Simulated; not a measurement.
## Run report: C2F2N2Si (charge −2), single-point calculation

System: C2F2N2Si, charge −2.
Method: RKS SPW92/6-31G.

Some settings of this run were made unusual or wrong on purpose. The geometry was changed on purpose from one at this level: PBE0-D4/def2-TZVP.

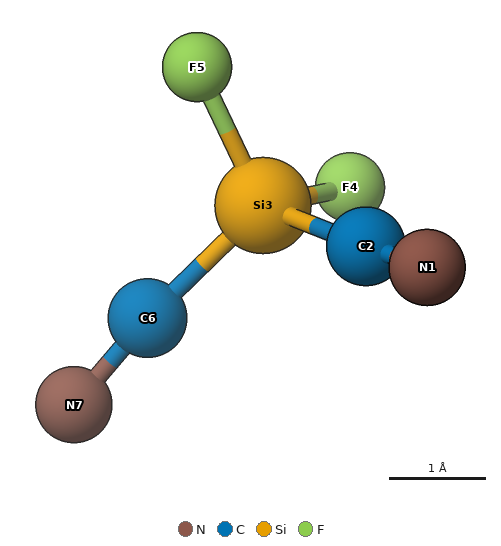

**Figure 1.** The structure as given in the input (ball-and-stick view, seen at a tilt; atoms are numbered from 1 in the order of the input). Bond lengths as drawn: C–N 1.12 to 1.20 Å, C–Si 1.70 to 1.87 Å and F–Si 1.54 to 1.63 Å.

The input
```yaml
crystal:
  periodic: [false, false, false]
  atoms:
    - {symbol: N, position_ang: [0.548635, -2.142843, 1.579643]}
    - {symbol: C, position_ang: [0.257466, -1.359272, 0.838107]}
    - {symbol: Si, position_ang: [-0.198941, -0.081369, -0.444426]}
    - {symbol: F, position_ang: [-1.673976, -0.292702, -0.845022]}
    - {symbol: F, position_ang: [0.724145, -0.399015, -1.755673]}
    - {symbol: C, position_ang: [0.100945, 1.498375, 0.111400]}
    - {symbol: N, position_ang: [0.244087, 2.590714, 0.587795]}
basis:
  gaussian: {orbitals: 6-31G}
total_charge: -2
hamiltonian: {xc: {name: SPW92}}
```

Run as:
```bash
dft run in.yaml --threads 4 --pin off --events-out ev --progress --plain --max-ram 10444MiB
```

Log
```
Functional definition: SPW92
  name "SPW92"
  cite "Dirac, Proc. Camb. Phil. Soc. 26, 376 (1930) doi:10.1017/S0305004100016108"
  cite "Slater, Phys. Rev. 81, 385 (1951) doi:10.1103/PhysRev.81.385"
  cite "Perdew & Wang, Phys. Rev. B 45, 13244 (1992) doi:10.1103/PhysRevB.45.13244"
  exchange = slater_x
  correlation = pw_c
808 factors; integrals over basis functions are off by at most 1.9e-4 eV
mean field evaluation 1: about -18231.4595 eV, gradient 7.9e1 eV
mean field evaluation 2: about -17955.3734 eV, gradient 2.6e2 eV
mean field evaluation 4: about -18218.4332 eV, gradient 9.3e1 eV
mean field evaluation 8: about -18247.2092 eV, gradient 5.0e0 eV
mean field evaluation 16: about -18247.2864 eV, gradient 2.9e0 eV
mean field evaluation 32: about -18247.6701 eV, gradient 3.9e-6 eV
mean field -18247.67014579 eV, -670.5895091429 hartree, gradient 3.9e-6 eV, S^2 0.000000; 3 other end points of the search recorded, 0 dependent functions left out
reference -18247.67017784 eV, -670.5895103207 hartree; 30, 30 occupied and 37, 37 virtual orbitals, 808 factors
Total energy: -18247.67017784 eV, -670.5895103207 hartree
```

Outcome

```json
{"quantity": "outcome", "value": "converged"}
{"quantity": "total energy", "value": "−18247.6702 eV"}
{"quantity": "SCF solution under orbital rotations", "value": "stable"}
{"quantity": "hardware", "value": "4 threads of Intel Xeon @ 2.50GHz, 180 GiB of memory available, shared host"}
{"quantity": "wall time", "value": "3.4 s (CPU time 5.7 s)"}
{"quantity": "peak memory", "value": "0.48 GiB"}
```

What went wrong

A setting was made wrong on purpose: charge. The program still converged; that alone doesn't make its numbers results for the intended system.
